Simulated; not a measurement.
# Relaxation around Sn on the N site in AlGaN₂

Sn on the N site in AlGaN₂, a crystal with space group P3m1: neutral, in a supercell of 32 atoms whose total spin moment was set to 1 μB. The atoms were relaxed with PBEsol.

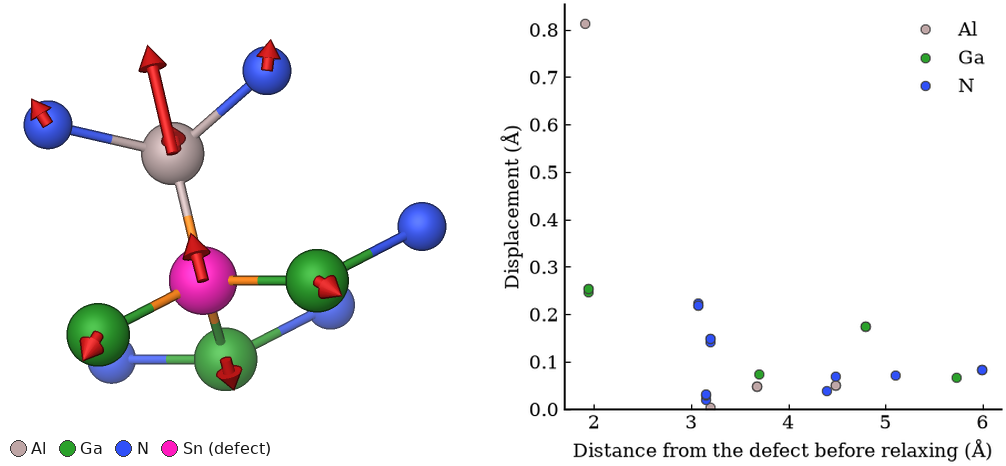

Left: the surroundings of the defect before relaxing, with arrows 2 times as long as the displacements. Right: how far each other atom moves.

The nearest neighbours of the Sn atom are one Al and three Ga. Their distance from it grows from 1.92 to 2.33 Å on average. Sn itself leaves the site's centre by 0.36 Å. The largest displacement of another atom is 0.81 Å; beyond 3.1 Å, half the shortest distance between a defect and its periodic image, no atom moves by more than 0.18 Å.

Measured cost: 68 s on 4 threads of Intel Xeon Platinum 8375C at 2.90GHz (Ice Lake), shared host (relaxation of atoms, PBEsol, spin-polarised, Al8Ga8SnN15, 32 atoms, k-mesh 2×2×2, cutoff 420 eV).
